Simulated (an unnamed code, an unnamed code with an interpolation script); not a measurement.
**Settings in Wannier-interpolated G0W0: BaCeO3 (Pm-3m)**

Wanted: errors and cost of interpolated bands of BaCeO3 (Pm-3m) under coarser or faulty settings.

Main program and level: unnamed code; maximally localised Wannier functions, LDA, plane waves, PAW; PAW set soft_1.

The database entry behind the starting cell is an old determination (1934), so it need not match the best structure at ambient conditions.

In doubt: the elements are of a kind flagged for part-filled d or f shells, though by formal charges that shell is empty here, so the flag may not apply.

## Step 1: Starting point

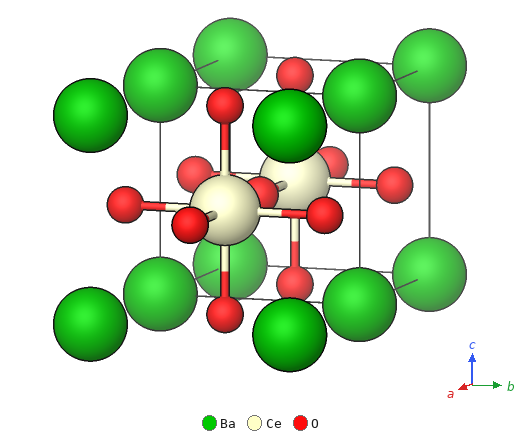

The starting structure, seen slightly off an axis (barium green, cerium light yellow, oxygen red). 2×1×1 cells are drawn. Some periodic images of atoms are drawn too.

The cell and positions come from the Crystallography Open Database and are kept as given unless a step says otherwise. Spin-orbit coupling is left out unless a step names it.

## Step 2: Wannier model on 8×8×8

Localised functions give a small Hamiltonian that interpolates between mesh points at no cost.

input.yaml

```yaml
crystal:
  lattice:
    - [4.377, 0.0, 0.0]
    - [0.0, 4.377, 0.0]
    - [0.0, 0.0, 4.377]
  atoms:
    - { symbol: Ba, position: [0.0, 0.0, 0.0] }
    - { symbol: Ce, position: [0.5, 0.5, 0.5] }
    - { symbol: O, position: [0.5, 0.5, 0.0] }
    - { symbol: O, position: [0.0, 0.5, 0.5] }
    - { symbol: O, position: [0.5, 0.0, 0.5] }
kpoints:
  mp_grid: { grid: [4, 4, 4] }
hamiltonian:
  xc: lda
  pseudopotentials: { kind: paw, paw: { folder: soft_1 }, xc_functional: pbe }
scf:
  occupations: { method: fixed }
  n_extra_bands: 44
output:
  wannier:
    kmesh: [8, 8, 8]
    projections: [{ species: Ce, l: f, shell: 4 }, { species: O, l: p, shell: 2 }]
    minimise: true
    write_hr: true
    seedname: w
    conv_tol: 1.0e-06
    max_iter: 20000
    stability_check: false
    disentanglement:
      window: [5.26, 15.12]
      frozen_window: [5.26, 12.12]
      conv_tol: 1.0e-08
```

Started as:

```sh
dft run input.yaml --threads 8 --pin off --max-ram 18432MiB --backend cpu --events-out ev --progress --plain --runs-dir out
```

Numbers of over 12 decimals in the logs are rounded to 6 here.

Log:

```text
Ce: projections on atomic orbitals take those of the free atom [Kr 4d10] 4f1 5s2 5p6 5d1 6s2, of charge +0.00 (hamiltonian.pseudopotentials.projection_atoms); the dataset's partial waves leave at most 1.3e-5 of an orbital's norm unspanned inside its sphere
scf.n_extra_bands = 44 over 20 filled bands (N_el = 40.0): the run solves 64 bands
Engine: dft, x86_64-unknown-linux-gnu
Pseudopotentials: kind: paw
Pseudopotential: Ba, paw, valence charge 10, recommended cutoff 420 eV (normal), soft_1/Ba.paw
Pseudopotential: Ce, paw, valence charge 12, recommended cutoff 420 eV (normal), soft_1/Ce.paw
Pseudopotential: O, paw, valence charge 6, recommended cutoff 420 eV (normal), soft_1/O.paw
Functional definition: SPW92
  exchange = slater_x
  correlation = pw_c
Crystal: 5 atoms, lattice volume = 83.855 Å³
Basis set: ecut = 420 eV, 1647 PW (Γ)
Bands: 64, of which v1, the nominal top of the filled ones, is band 20 counted from 1 (19 counted from 0)
Symmetry: 48 space group operations
Space group: Pm-3m (ITA 221), of the structure as read, at distance tolerance 4.4e-5 Å
k-points: 10 of 64
Non-local potential: Ba, projectors of the file, l = 0: 3, l = 1: 2, l = 2: 2, l = 3: 2
Non-local potential: Ce, projectors of the file, l = 0: 3, l = 1: 2, l = 2: 2, l = 3: 3
Non-local potential: O, projectors of the file, l = 0: 2, l = 1: 2, l = 2: 1
PAW form: soft (Blöchl's): semilocal exchange-correlation on the pseudo side does not see the compensation charge
PAW frozen core: Ba, regenerated for the run's functional, and the local potential with it (the file was generated under x = pbe(κ = 0.804, μ = 0.219515), c = pbe(β = 0.066725))
PAW frozen core: Ce, regenerated for the run's functional, and the local potential with it (the file was generated under x = pbe(κ = 0.804, μ = 0.219515), c = pbe(β = 0.066725))
PAW frozen core: O, regenerated for the run's functional, and the local potential with it (the file was generated under x = pbe(κ = 0.804, μ = 0.219515), c = pbe(β = 0.066725))
PAW one-centre angular grid: Ba, 194 points (default); XC on 64 Gauss nodes
PAW one-centre angular grid: Ce, 590 points (default); XC on 64 Gauss nodes
PAW one-centre angular grid: O, 110 points (default); XC on 64 Gauss nodes
Initial density: superposition of atomic densities (chi_scale 0.1, normalization cell, long waves kept (reshape's long-wave potential 0.00 eV rms))
Initial wavefunctions: pseudopotential atomic-orbital guess
Functional: x = slater, c = lda
SCF iter   1: F=—  HF=-13852.421755 eV  |F-HF|=—  |Δ(HF+E_count)|=         —  Δρ=8.33e-2  dr2=6.13e0  ethr=3.10e-3  ⟨swp⟩=4.0  Hψ=2286  notcnv=0  defer=383
preconditioner: auto → Resta (q_TF=auto, 2.412 Å⁻¹)  ε∞=2.4  [insulator: Δε(μ)=1.687 eV  Ē_g=20.517 eV  n_scr=18 (ndim 8)  ℏωp=24.3 eV  f_vac=0.000  ε∞_Penn≈2.4]
SCF iter   2: F=—  HF=-13852.849282 eV  |F-HF|=—  |Δ(HF+E_count)|=   4.28e-1  Δρ=8.66e-2  dr2=6.19e0  ethr=3.10e-3  ⟨swp⟩=2.3  Hψ=984  notcnv=0  defer=384
SCF iter   3: F=—  HF=-13851.598827 eV  |F-HF|=—  |Δ(HF+E_count)|=    1.25e0  Δρ=2.63e-2  dr2=4.20e-1  ethr=3.10e-3  ⟨swp⟩=2.9  Hψ=851  notcnv=0  defer=385
SCF iter   4: F=—  HF=-13851.983021 eV  |F-HF|=—  |Δ(HF+E_count)|=   3.84e-1  Δρ=6.32e-2  dr2=4.09e0  ethr=1.05e-3  ⟨swp⟩=3.7  Hψ=800  notcnv=0  defer=393  recentre
SCF iter   5: F=—  HF=-13851.532812 eV  |F-HF|=—  |Δ(HF+E_count)|=   4.50e-1  Δρ=9.23e-3  dr2=1.01e-1  ethr=1.05e-3  ⟨swp⟩=2.8  Hψ=733  notcnv=0  defer=402
SCF iter   6: F=—  HF=-13851.523542 eV  |F-HF|=—  |Δ(HF+E_count)|=   9.27e-3  Δρ=4.94e-3  dr2=2.94e-2  ethr=2.52e-4  ⟨swp⟩=2.0  Hψ=454  notcnv=0  defer=397
SCF iter   7: F=—  HF=-13851.519932 eV  |F-HF|=—  |Δ(HF+E_count)|=   3.61e-3  Δρ=1.61e-3  dr2=2.92e-3  ethr=7.35e-5  ⟨swp⟩=2.0  Hψ=300  notcnv=0  defer=413
SCF iter   8: F=—  HF=-13851.519486 eV  |F-HF|=—  |Δ(HF+E_count)|=   4.46e-4  Δρ=5.28e-5  dr2=2.85e-6  ethr=7.30e-6  ⟨swp⟩=2.1  Hψ=367  notcnv=0  defer=413
SCF iter   9: F=—  HF=-13851.519493 eV  |F-HF|=—  |Δ(HF+E_count)|=   7.52e-6  Δρ=8.37e-5  dr2=7.47e-6  ethr=7.13e-9  ⟨swp⟩=2.0  Hψ=689  notcnv=0  defer=394
SCF iter  10: F=—  HF=-13851.519492 eV  |F-HF|=—  |Δ(HF+E_count)|=   1.24e-6  Δρ=1.69e-5  dr2=2.54e-7  ethr=7.13e-9  ⟨swp⟩=2.5  Hψ=417  notcnv=0  defer=380
SCF iter  11: F=-13851.519492 eV  HF=-13851.519492 eV  |F-HF|=1.00e-9  |Δ(HF+E_count)|=   4.25e-8  Δρ=1.16e-6  dr2=1.14e-9  ethr=2.50e-10  ⟨swp⟩=12.8  Hψ=4914  notcnv=0
SCF 1 converged in 11 iterations: F = -13851.519492 eV  dr2 = 1.14e-9
[...]
NSCF: frozen V_eff on 38 k-points
the Wannier pass solved 38 of the 512 points of its mesh, and has the states at the others by symmetry: states obtained by the crystal's operations at points that were solved too leave a residual of 4.27e-13 eV (read by the count's bands and the next), within 5.56e-6 eV
SCF converged after 11 iterations
Free energy (F): -13851.519492 eV
Harris-Foulkes:  -13851.519492 eV  (|F-HF|=1.00e-9)
Internal energy: -13851.519492 eV  (E = F + TS)
E sigma→0 (E₀):  -13851.519492 eV
Fermi energy:    9.299588 eV
--- Per-component energies (eV) ---
  E_band       = -30.362036
  E_kinetic    = 906.112336
  E_local      = -1749.739119  (includes V_loc(G=0)·N_el)
  E_nonlocal   = 361.579723
  E_hartree    = 645.792013
  E_xc         = -557.758767
  E_vxc        = -577.439057  (∫ρ·V_xc dr)
  E_paw        = -10879.001237  (= ΣΔE_a)
  E_vpaw       = -262.462618  (= ΣTr[D̂ρ^β])
  E_aug_tail   = 0.002314  (compensation charges beyond the density's cutoff)
  E_ewald      = -2579.514565
  E_core_change = 1.007810  (= ΣΔE_core)
  E_smearing   = -0.000000  (= −TS)
  E_closure    = 0.000000  (closes the sum)
  Σ components = -13851.519492   (vs F -13851.519492, Δ=0.00e0)
--- Band table (eV; the first three rows and the last of 10) ---
  k-point 0: bands = [... 16 lower, 7.7140, 9.2996, 9.2996, 9.2996, 11.6989, 12.2163, 12.2163, 12.2163, ... 40 higher]
  k-point 1: bands = [... 16 lower, 7.5299, 8.0387, 9.2014, 9.2014, 11.6532, 12.0076, 12.0076, 12.1911, ... 40 higher]
  k-point 2: bands = [... 16 lower, 7.2715, 7.2715, 9.1267, 9.1267, 11.6160, 11.9215, 11.9215, 12.1811, ... 40 higher]
  k-point 9: bands = [... 16 lower, 7.2114, 8.6560, 8.6560, 8.6560, 11.6186, 11.7342, 11.7342, 11.7342, ... 40 higher]
Wannier search: line search 1 of at most 20000: gauge-dependent spread (as the search counts it) 0.5635613 Å², largest recent change 1.7e-2 Å² against conv_tol 1.0e-6 Å², 0 stops escaped
```

The job ended after 5.6 s (8 threads of AMD EPYC 9B14 (Zen 4), shared host; peak memory 1.4 GiB).

Numbers from this step:

* gauge-invariant spread: 17.66 Å²
* diagonal spread: 1.25e-24 Å²
* off-diagonal spread: 0.4598 Å²
* total spread: 18.12 Å²
* least projectability: 0.8662
* localisation steps: 28
* disentanglement steps: 58
* r.m.s. interpolation error: 1.61e-4 eV
* r.m.s. error near the gap: 1.71e-4 eV

Near the gap the model misses directly solved bands by 0.2 meV r.m.s. and by 1 meV at most in the window tested. This tests the starting bands, not the corrections carried with them.

## Step 3: Wannier model on 4×4×4

Changes to input.yaml since step 2:

```diff
@@ -21,3 +21,3 @@
   wannier:
-    kmesh: [8, 8, 8]
+    kmesh: [4, 4, 4]
     projections: [{ species: Ce, l: f, shell: 4 }, { species: O, l: p, shell: 2 }]
```

Log:

```text
[...]
Crystal: 5 atoms, lattice volume = 83.855 Å³
Basis set: ecut = 420 eV, 1647 PW (Γ)
Bands: 64, of which v1, the nominal top of the filled ones, is band 20 counted from 1 (19 counted from 0)
Symmetry: 48 space group operations
[...]
k-points: 10 of 64
[...]
SCF iter   1: F=—  HF=-13852.421755 eV  |F-HF|=—  |Δ(HF+E_count)|=         —  Δρ=8.33e-2  dr2=6.13e0  ethr=3.10e-3  ⟨swp⟩=4.0  Hψ=2286  notcnv=0  defer=383
[...]
SCF iter  11: F=-13851.519492 eV  HF=-13851.519492 eV  |F-HF|=1.00e-9  |Δ(HF+E_count)|=   4.25e-8  Δρ=1.16e-6  dr2=1.14e-9  ethr=2.50e-10  ⟨swp⟩=12.8  Hψ=4914  notcnv=0
SCF 1 converged in 11 iterations: F = -13851.519492 eV  dr2 = 1.14e-9
[...]
NSCF: frozen V_eff on 13 k-points
[...]
SCF converged after 11 iterations
Free energy (F): -13851.519492 eV
[...]
Internal energy: -13851.519492 eV  (E = F + TS)
E sigma→0 (E₀):  -13851.519492 eV
Fermi energy:    9.299588 eV
[...]
--- Band table (eV; the first three rows and the last of 10) ---
  k-point 0: bands = [... 16 lower, 7.7140, 9.2996, 9.2996, 9.2996, 11.6989, 12.2163, 12.2163, 12.2163, ... 40 higher]
  k-point 1: bands = [... 16 lower, 7.5299, 8.0387, 9.2014, 9.2014, 11.6532, 12.0076, 12.0076, 12.1911, ... 40 higher]
  k-point 2: bands = [... 16 lower, 7.2715, 7.2715, 9.1267, 9.1267, 11.6160, 11.9215, 11.9215, 12.1811, ... 40 higher]
  k-point 9: bands = [... 16 lower, 7.2114, 8.6560, 8.6560, 8.6560, 11.6186, 11.7342, 11.7342, 11.7342, ... 40 higher]
[...]
```

Elapsed: 1.6 s, on 8 threads; peak memory 0.6 GiB.

Numbers from this step:

```yaml
gauge_invariant_spread: 16.40 Å²
diagonal_spread: 3.54e-26 Å²
off_diagonal_spread: 0.4395 Å²
total_spread: 16.84 Å²
least_projectability: 0.8673
localisation_steps: 15
disentanglement_steps: 21
r_m_s_interpolation_error: 0.004396 eV
r_m_s_error_near_the_gap: 0.003856 eV
```

Near the gap the model misses directly solved bands by 3.9 meV r.m.s. and by 25 meV at most in the window tested. This tests the starting bands, not the corrections carried with them.

Frozen up to 2.82 eV; above it the model need not follow the bands. The electronic bands at the labelled points (eV, zero at the valence-band top; v1 is the highest filled band, c1 the lowest empty one):

| point | v4 | v3 | v2 | v1 | c1 | c2 | c3 | c4 |
| --- | --- | --- | --- | --- | --- | --- | --- | --- |
| Γ | -1.59 | 0.00 | 0.00 | 0.00 | 2.40 | 2.92 | 2.92 | 2.92 |
| X | -2.03 | -2.03 | -0.17 | -0.17 | 2.32 | 2.62 | 2.62 | 2.90 |
| M | -1.59 | -1.59 | -0.69 | -0.25 | 2.39 | 2.45 | 2.52 | 2.52 |
| Γ | -1.59 | 0.00 | 0.00 | 0.00 | 2.40 | 2.92 | 2.92 | 2.92 |
| R | -2.09 | -0.64 | -0.64 | -0.64 | 2.32 | 2.43 | 2.43 | 2.43 |
| X | -2.03 | -2.03 | -0.17 | -0.17 | 2.32 | 2.62 | 2.62 | 2.90 |
| jump to R | -2.09 | -0.64 | -0.64 | -0.64 | 2.32 | 2.43 | 2.43 | 2.43 |
| M | -1.59 | -1.59 | -0.69 | -0.25 | 2.39 | 2.45 | 2.52 | 2.52 |

The same for Kohn-Sham, solved directly:

| point | v4 | v3 | v2 | v1 | c1 | c2 | c3 | c4 |
| --- | --- | --- | --- | --- | --- | --- | --- | --- |
| Γ | -1.59 | 0.00 | 0.00 | 0.00 | 2.40 | 2.92 | 2.92 | 2.92 |
| X | -2.03 | -2.03 | -0.17 | -0.17 | 2.32 | 2.62 | 2.62 | 2.88 |
| M | -1.59 | -1.59 | -0.69 | -0.25 | 2.39 | 2.45 | 2.52 | 2.52 |
| Γ | -1.59 | 0.00 | 0.00 | 0.00 | 2.40 | 2.92 | 2.92 | 2.92 |
| R | -2.09 | -0.64 | -0.64 | -0.64 | 2.32 | 2.43 | 2.43 | 2.43 |
| X | -2.03 | -2.03 | -0.17 | -0.17 | 2.32 | 2.62 | 2.62 | 2.88 |
| R | -2.09 | -0.64 | -0.64 | -0.64 | 2.32 | 2.43 | 2.43 | 2.43 |
| M | -1.59 | -1.59 | -0.69 | -0.25 | 2.39 | 2.45 | 2.52 | 2.52 |

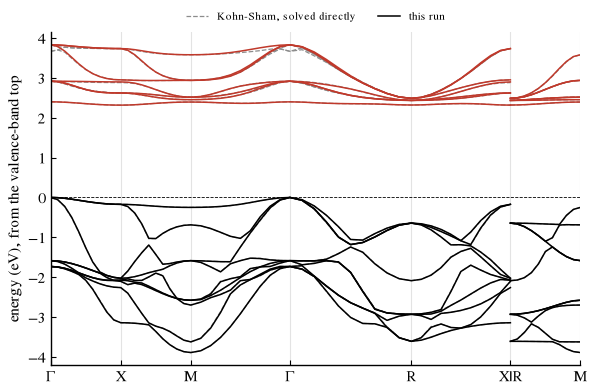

Electronic bands along the path; lines of filled and empty bands in two colours; dashed: Kohn-Sham, solved directly.

## Step 4: A faulty Wannier input

This step: maximally localised Wannier functions, LDA, plane waves, PAW.

Changes to input.yaml since step 3:

```diff
@@ -27,3 +27,3 @@
     conv_tol: 1.0e-06
-    max_iter: 20000
+    max_iter: 3
     stability_check: false
```

Log:

```text
Error: invalid value for `output.wannier.max_iter`: must be ≥ 5; got 3
```

Run time: 0.14 s. Hardware: 8 threads; peak memory 0.1 GiB.

The program refused the input before any cycle.

The program's message: “Error: invalid value for `output.wannier.max_iter`: must be ≥ 5; got 3”

The fault put into this input: too few iterations.

## Step 5: G0W0: 4×4×4 mesh, 349 empty bands, screening to 150 eV, PAW set soft_1 files

Now the one-shot GW correction: screening in the RPA, then the self-energy of the levels asked for.

This step: G0W0 on LDA, plane waves, PAW; PAW set soft_1.

input.yaml, the sections that differ from step 4:

```yaml
scf:
  occupations: { method: fixed }
gw:
  n_empty_bands: 349
  ecut_chi: 150.0
  qp_bands: [v9, c7]
  screening: { model: contour_deformation }
# crystal, kpoints, hamiltonian: as in step 4
# output: removed
```

Log:

```text
[...]
Crystal: 5 atoms, lattice volume = 83.855 Å³
Basis set: ecut = 420 eV, 1647 PW (Γ)
Bands: 25, of which v1, the nominal top of the filled ones, is band 20 counted from 1 (19 counted from 0)
Symmetry: 48 space group operations
[...]
k-points: 10 of 64
[...]
9    20      8.6560   -24.9706     4.3686   -20.2506  0.7175     8.3023     8.3047  root
[...]
9    24     11.7344   -23.0821   -12.6249   -37.9262  0.5908    14.3923    13.9536  root ?
     9    25     11.7873   -23.2046   -10.6508   -36.1100  0.6217    14.3811    14.0418  root ?
     9    26     11.7873   -23.2046   -10.6508   -36.1100  0.6217    14.3811    14.0418  root ?
     9    27     11.7873   -23.2046   -10.6508   -36.1100  0.6217    14.3811    14.0418  root ?
[key lines of the parts left out:]
SCF converged after 10 iterations
Free energy (F): -13851.519492 eV
Fermi energy:    9.299592 eV
```

It took 62 s on 8 threads; peak memory 2 GiB; 7.2 min of CPU time.

The G0W0 gap on the mesh is 4.341 eV.

(Part 1 of 2 ends here.)

[Paths, hosts, dates, memory and timing lines, banners, echoed tables and standing remarks are left out of the program output.]

[Logs are printed without paths, hosts, clocks, repeated set-up lines and the standing remarks that a program may print on its own settings, such as how far it seeks lower states.]

[Runs of the session that timed out or met a known fault of the program may be left out.]

[Hosts, paths, dates, database ids (printed as entryN), source tags and the programs' standing remarks are cut or masked in the printed files.]
